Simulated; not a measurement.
**Single-point calculation of C**

C (slab, 10 atoms in the cell), computed with DFT PBE+D3(BJ), scalar-relativistic, plane waves, PAW, PAW set soft_1, no spin polarisation.

The structure derives from an entry of the Crystallography Open Database. Figures and captions count atoms from 1; the log counts them from 0 in places.

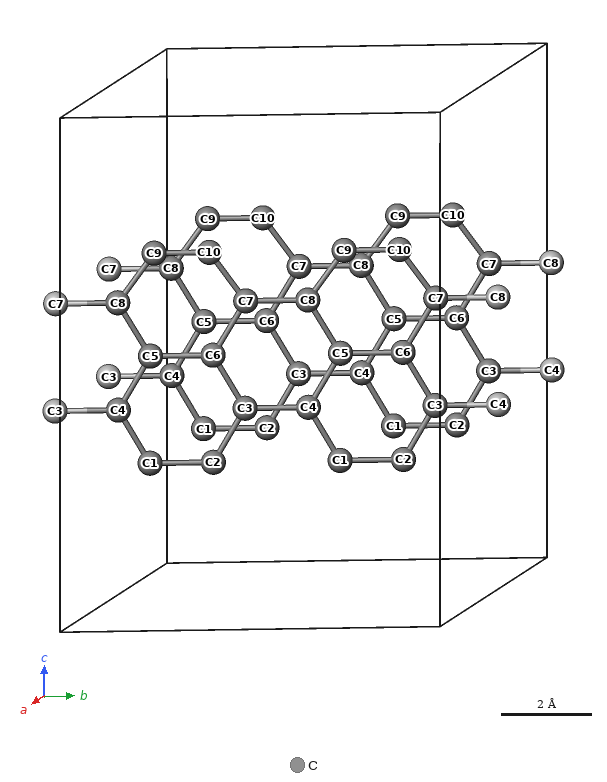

*The structure as given in the input (ball-and-stick view of the 2 × 2 repeat of the cell, with the vacuum cut short, seen slightly off an axis; neighbours outside the cell are drawn fainter; atoms are numbered from 1 in the order of the input). An atom can appear more than once, as a periodic image.*

**Summary**

| quantity | value |
| --- | --- |
| outcome | converged |
| electrons treated | 40 |
| free energy | −2500.8514 eV |
| work function, top face | 5.60 eV |
| work function, bottom face | 6.55 eV |
| Fermi energy | −2.768 eV |
| gap on the k-point mesh | none (metallic) |
| work function (upper face) | 5.60 eV |
| largest force (length of the vector) | 6.804 eV/Å |
| hardware | 1 thread of Arm Neoverse V2, 24 GiB of memory available, shared host |
| wall time | 25 s |
| peak memory | 0.52 GiB |

**Input file**
```yaml
crystal:
  lattice:
    - [3.6473242347, 0.0, 0.0]
    - [-1.6658829406, 3.931015097, 0.0]
    - [0.0, 0.0, 23.1809581692]
  atoms:
    - { symbol: C, position: [0.500179934, 0.3333933113, 0.1725554212] }
    - { symbol: C, position: [0.499820066, 0.6666066887, 0.1725554212] }
    - { symbol: C, position: [0.500179934, 0.8333933113, 0.2257231425] }
    - { symbol: C, position: [0.499820066, 0.1666066887, 0.2257231425] }
    - { symbol: C, position: [0.5000212331, 0.3353169669, 0.2788716798] }
    - { symbol: C, position: [0.4999787669, 0.6646830331, 0.2788716798] }
    - { symbol: C, position: [0.5001286273, 0.8366480408, 0.3322552327] }
    - { symbol: C, position: [0.4998713727, 0.1633519592, 0.3322552327] }
    - { symbol: C, position: [0.4997623703, 0.3544335274, 0.3809574266] }
    - { symbol: C, position: [0.5002376297, 0.6455664726, 0.3809574266] }
basis:
  ecutwfc: 420
kpoints:
  mp_grid: { grid: [8, 7, 1] }
hamiltonian:
  xc: pbe
  pseudopotentials: { kind: paw, paw: { folder: soft_1 } }
  dispersion: d3bj
scf:
  occupations: { method: gaussian, width: 0.05 }
output:
  forces: true
  eigenvalues: true
efield:
  axis: 3
  dipole_correction: true
  ramp_width: 0.04
```

Run as:
```bash
dft run input.yaml --threads 1 --pin off --max-ram 3072MiB --backend cpu --events-out ev --progress --plain --runs-dir out
```

**Log**
```
Engine: dft, aarch64-unknown-linux-gnu
Pseudopotentials: kind: paw
Pseudopotential: C, paw, valence charge 4, recommended cutoff 420 eV (normal), [file]
Functional definition: PBE
  parameter kappa = 0.804
  parameter beta = 0.06672455060314922
  exchange = pbe_x(kappa = kappa, mu = beta*pi^2/3)
  correlation = pbe_c(beta = beta)
Crystal: 10 atoms, lattice volume = 332.361 Å³
Basis set: ecut = 420 eV, 6485 PW (Γ), exchange–correlation on 50×60×320 points (8 copies of the dense FFT grid, shifted against one another)
Bands: 30, of which v1, the nominal top of the filled ones, is band 20 counted from 1 (19 counted from 0)
Symmetry: 2 space group operations
Space group: P2 (ITA 3), of the structure as read, at distance tolerance 6.9e-5 Å
k-points: 29 of 56
Non-local potential: C, projectors of the file, l = 0: 2, l = 1: 2, l = 2: 1
PAW form: soft (Blöchl's): semilocal exchange-correlation on the pseudo side does not see the compensation charge
PAW one-centre angular grid: C, 110 points (default); XC on 64 Gauss nodes
Initial density: superposition of atomic densities (neutral atoms: chi_scale 0, normalization atom)
Initial wavefunctions: pseudopotential atomic-orbital guess
Functional: x = pbe(κ = 0.804, μ = 0.2195149727645171), c = pbe(β = 0.06672455060314922)
SCF iter   1: F=—  HF=-2506.758750 eV  |F-HF|=—  |Δ(HF+E_count)|=         —  Δρ=6.79e-2  dr2=1.49e1  ethr=3.10e-3  p=0.000 e·Å  D=1.65e-7 V/Å  ΔV_dip=-0.00 eV  dr2_dipole=1.99e-2  V_vac-E_F(+/−)=8.32/8.32 eV  ⟨swp⟩=8.3  Hψ=4989  notcnv=0  defer=10
efield: sawtooth ramp at fractional position 0.7568 (placed from the atoms, in the widest stretch of the axis that holds none; the zero of the levels goes with the place), width 0.0400; the density the first Hamiltonian is built on has a dipole p = 0.000 e·Å; the dipole correction subtracts the counter field D = 1.65e-7 V/Å, which shifts the + side's vacuum level by -0.00 eV against the − side's; the planar-averaged density in the ramp window peaks in size at 4.6e-7 e/Å³
preconditioner: auto → LDOS  [metal: Δε(μ)=0.023 eV  Ē_g=14.161 eV  σ=0.050 eV  W_gap=0.25  n_scr=34 (ndim 8)  ℏωp=12.9 eV  f_vac=0.642  D(μ)=2.84/eV (n_scr^D=8)  β→1.0]
SCF iter   2: F=—  HF=-2502.066868 eV  |F-HF|=—  |Δ(HF+E_count)|=    4.69e0  Δρ=3.03e-2  dr2=3.67e0  ethr=3.10e-3  p=0.197 e·Å  D=1.07e-1 V/Å  ΔV_dip=-2.49 eV  dr2_dipole=2.26e-2  V_vac-E_F(+/−)=4.46/6.95 eV  ⟨swp⟩=3.8  Hψ=2488  notcnv=0  defer=138
SCF iter   3: F=—  HF=-2500.910917 eV  |F-HF|=—  |Δ(HF+E_count)|=    1.16e0  Δρ=6.09e-3  dr2=1.99e-1  ethr=3.10e-3  p=0.085 e·Å  D=4.63e-2 V/Å  ΔV_dip=-1.07 eV  dr2_dipole=2.31e-3  V_vac-E_F(+/−)=5.87/6.95 eV  ⟨swp⟩=3.0  Hψ=2011  notcnv=0  defer=139
SCF iter   4: F=—  HF=-2500.857775 eV  |F-HF|=—  |Δ(HF+E_count)|=   5.31e-2  Δρ=2.44e-3  dr2=3.44e-2  ethr=4.98e-4  p=0.091 e·Å  D=4.96e-2 V/Å  ΔV_dip=-1.15 eV  dr2_dipole=2.32e-3  V_vac-E_F(+/−)=5.61/6.76 eV  ⟨swp⟩=2.0  Hψ=1368  notcnv=0  defer=138
SCF iter   5: F=—  HF=-2500.853308 eV  |F-HF|=—  |Δ(HF+E_count)|=   4.47e-3  Δρ=1.20e-3  dr2=1.28e-2  ethr=8.59e-5  p=0.085 e·Å  D=4.64e-2 V/Å  ΔV_dip=-1.08 eV  dr2_dipole=1.01e-3  V_vac-E_F(+/−)=5.57/6.65 eV  ⟨swp⟩=2.0  Hψ=1372  notcnv=0  defer=138
SCF iter   6: F=—  HF=-2500.851319 eV  |F-HF|=—  |Δ(HF+E_count)|=   1.99e-3  Δρ=3.61e-4  dr2=1.73e-3  ethr=3.21e-5  p=0.081 e·Å  D=4.43e-2 V/Å  ΔV_dip=-1.03 eV  dr2_dipole=6.17e-4  V_vac-E_F(+/−)=5.57/6.59 eV  ⟨swp⟩=2.0  Hψ=1149  notcnv=0  defer=138
SCF iter   7: F=—  HF=-2500.851277 eV  |F-HF|=—  |Δ(HF+E_count)|=   4.21e-5  Δρ=1.19e-4  dr2=3.34e-4  ethr=4.31e-6  p=0.078 e·Å  D=4.22e-2 V/Å  ΔV_dip=-0.98 eV  dr2_dipole=1.26e-4  V_vac-E_F(+/−)=5.58/6.56 eV  ⟨swp⟩=1.4  Hψ=935  notcnv=0  defer=138
SCF iter   8: F=—  HF=-2500.851270 eV  |F-HF|=—  |Δ(HF+E_count)|=   7.11e-6  Δρ=4.67e-5  dr2=3.06e-5  ethr=8.35e-7  p=0.075 e·Å  D=4.10e-2 V/Å  ΔV_dip=-0.95 eV  dr2_dipole=8.55e-6  V_vac-E_F(+/−)=5.60/6.55 eV  ⟨swp⟩=1.7  Hψ=819  notcnv=0  defer=138
SCF iter   9: F=—  HF=-2500.851350 eV  |F-HF|=—  |Δ(HF+E_count)|=   7.98e-5  Δρ=1.41e-5  dr2=1.16e-6  ethr=7.66e-8  p=0.075 e·Å  D=4.08e-2 V/Å  ΔV_dip=-0.95 eV  dr2_dipole=1.42e-7  V_vac-E_F(+/−)=5.60/6.54 eV  ⟨swp⟩=2.0  Hψ=1118  notcnv=0  defer=138
SCF iter  10: F=—  HF=-2500.851350 eV  |F-HF|=—  |Δ(HF+E_count)|=   5.33e-7  Δρ=5.84e-6  dr2=2.93e-7  ethr=2.91e-9  p=0.075 e·Å  D=4.08e-2 V/Å  ΔV_dip=-0.95 eV  dr2_dipole=3.41e-8  V_vac-E_F(+/−)=5.60/6.55 eV  ⟨swp⟩=2.0  Hψ=1188  notcnv=0  defer=138
SCF iter  11: F=-2500.851350 eV  HF=-2500.851350 eV  |F-HF|=7.46e-8  |Δ(HF+E_count)|=   1.15e-7  Δρ=2.29e-6  dr2=1.95e-8  ethr=2.50e-10  p=0.075 e·Å  D=4.08e-2 V/Å  ΔV_dip=-0.95 eV  dr2_dipole=1.93e-10  V_vac-E_F(+/−)=5.60/6.55 eV  ⟨swp⟩=19.4  Hψ=6040  notcnv=0
SCF 1 converged in 11 iterations: F = -2500.851350 eV  dr2 = 1.95e-8
  greatest PAW one-centre occupation: 0.685 electrons in one spin orbital (limit 2), on the C atom at site 9 (counted from 0), in its partial waves of l = 0
```

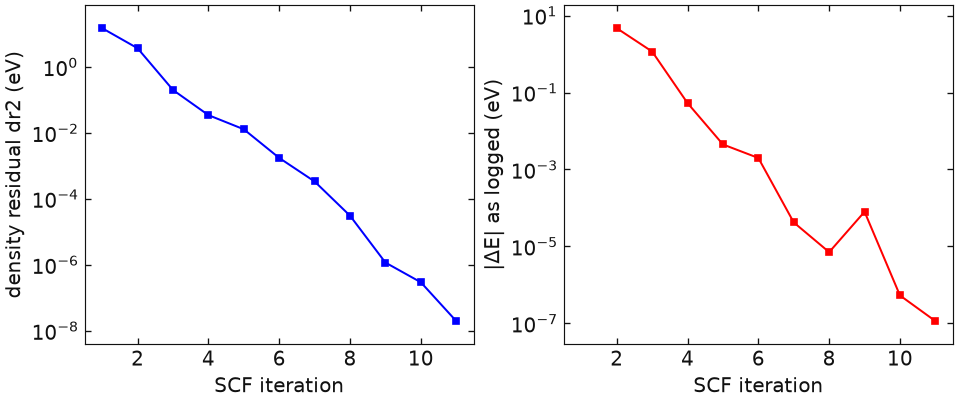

*Convergence of the self-consistent field: density residual dr2 and size of the energy change against the SCF iteration.*

The residual falls at every step.

```
SCF converged after 11 iterations
Free energy (F): -2500.851350 eV
Harris-Foulkes:  -2500.851350 eV  (|F-HF|=7.46e-8)
Internal energy: -2500.848146 eV  (E = F + TS)
E sigma→0 (E₀):  -2500.849748 eV
Entropy (-TS):   -0.003205 eV (-0.320 meV/atom)
Fermi energy:    -2.768275 eV
Dipole field:    D = 0.040801 V/Å  (p = 0.074941 e·Å, saw-weighted, corrected)
Work function:   Φ+ = 5.5996 eV   Φ− = 6.5454 eV
Levels:          The Fermi level and band energies are counted from a zero that moves with the ramp; work functions are not
--- Per-component energies (eV) ---
  E_band       = -430.139954
  E_kinetic    = 867.523139
  E_local      = -22619.223483  (includes V_loc(G=0)·N_el)
  E_nonlocal   = 236.693612
  E_hartree    = 10864.661336
  E_xc         = -461.282004
  E_vxc        = -567.045387  (∫ρ·V_xc dr)
  E_paw        = -1000.120127  (= ΣΔE_a)
  E_vpaw       = -77.369032  (= ΣTr[D̂ρ^β])
  E_aug_tail   = 0.000169  (compensation charges beyond the density's cutoff)
  E_efield     = 0.001529  (sawtooth field / dipole correction)
  E_vefield    = -0.046736  (∫n·V_field dr)
  E_ewald      = 9612.065557
  E_disp       = -1.167874  (pairwise vdW)
  E_smearing   = -0.003205  (= −TS)
  E_closure    = -0.000000  (closes the sum)
  Σ components = -2500.851350   (vs F -2500.851350, Δ=0.00e0)
--- Forces (eV/Å), atoms counted from 1 ---
  atom   1  C     -2.63370797     6.16238219     1.17526181
  atom   2  C      2.63370797    -6.16238219     1.17526181
  atom   3  C     -0.15842139     0.37872135    -1.17534257
  atom   4  C      0.15842139    -0.37872135    -1.17534257
  atom   5  C      0.00463654    -0.00272615     0.00132532
  atom   6  C     -0.00463654     0.00272615     0.00132532
  atom   7  C     -0.00139375     0.00098506    -0.00026757
  atom   8  C      0.00139375    -0.00098506    -0.00026757
  atom   9  C     -0.00002354    -0.00121088    -0.00087740
  atom  10  C      0.00002354     0.00121088    -0.00087740
  max |Σ_I F_I| component: 1.99e-4 eV/Å
--- Band table (eV; the first three rows and the last of 29) ---
  k-point 0: bands = ["-21.4863", "-19.6363", "-16.9238", "-16.0698", "-15.4686", "-14.5803", "-14.3387", "-11.4922", "-11.4388", "-11.2755", "-9.0874", "-8.3559", "-7.8844", "-7.5545", "-6.5925", "-4.8299", "-4.2262", "-4.1449", "-4.0918", "-2.1403", "-2.0786", "-1.5004", "-1.0140", "-0.5176", "1.1164", "2.4330", "2.8038", "3.3307", "3.5193", "4.3875"]
  k-point 1: bands = ["-21.3620", "-19.5199", "-17.2678", "-16.7528", "-15.6211", "-14.2248", "-13.5197", "-12.3653", "-11.0947", "-10.4671", "-9.3391", "-8.2690", "-7.8757", "-7.5110", "-6.5177", "-4.9091", "-4.8559", "-4.1706", "-4.0950", "-3.1875", "-1.7219", "-0.8971", "-0.7785", "-0.2274", "1.0465", "2.6348", "3.0531", "3.5267", "3.7144", "4.4664"]
  k-point 2: bands = ["-20.9924", "-19.1877", "-18.4379", "-16.9043", "-16.3289", "-13.4712", "-13.1489", "-12.2630", "-10.3170", "-10.0692", "-9.4803", "-8.0997", "-7.9993", "-7.5632", "-6.2962", "-5.8884", "-5.0258", "-4.5168", "-4.0342", "-3.8149", "-2.2838", "-1.4245", "0.3954", "0.8044", "1.4412", "3.2156", "3.7803", "3.8149", "4.1101", "4.3017"]
  k-point 28: bands = ["-20.2336", "-19.4318", "-18.4448", "-17.6339", "-16.0579", "-13.9023", "-12.7652", "-10.8949", "-10.5936", "-9.5375", "-9.1450", "-8.7125", "-8.6179", "-7.8668", "-7.4425", "-6.8465", "-5.8413", "-4.9056", "-4.7910", "-3.6238", "-2.6911", "-1.7302", "-0.0160", "0.9909", "2.5975", "3.4080", "5.0447", "5.5148", "5.9785", "6.2374"]
```

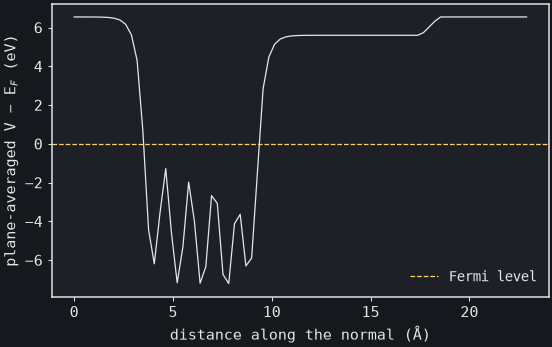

*Plane average of the electrostatic potential energy of an electron across the cell, from the Fermi level.*

The vacuum level lies 5.60 eV above the Fermi level on the upper side and 6.55 eV on the lower.

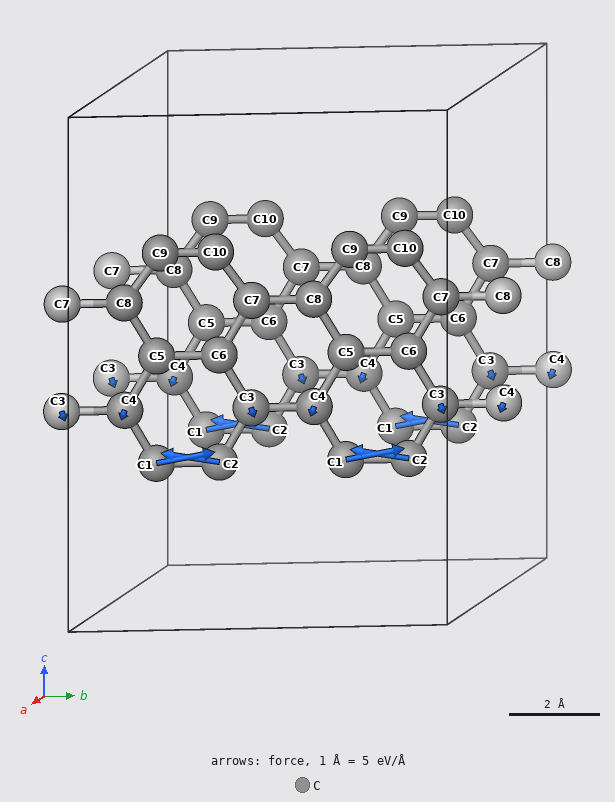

*Forces on the atoms as blue arrows (ball-and-stick view of the 2 × 2 repeat of the cell, with the vacuum cut short, seen slightly off an axis; neighbours outside the cell are drawn fainter; atoms are numbered from 1 in the order of the input); the smallest are left out.*

The largest act on C1, C2 (6.80 eV/Å). The geometry is not a stationary point of this energy.
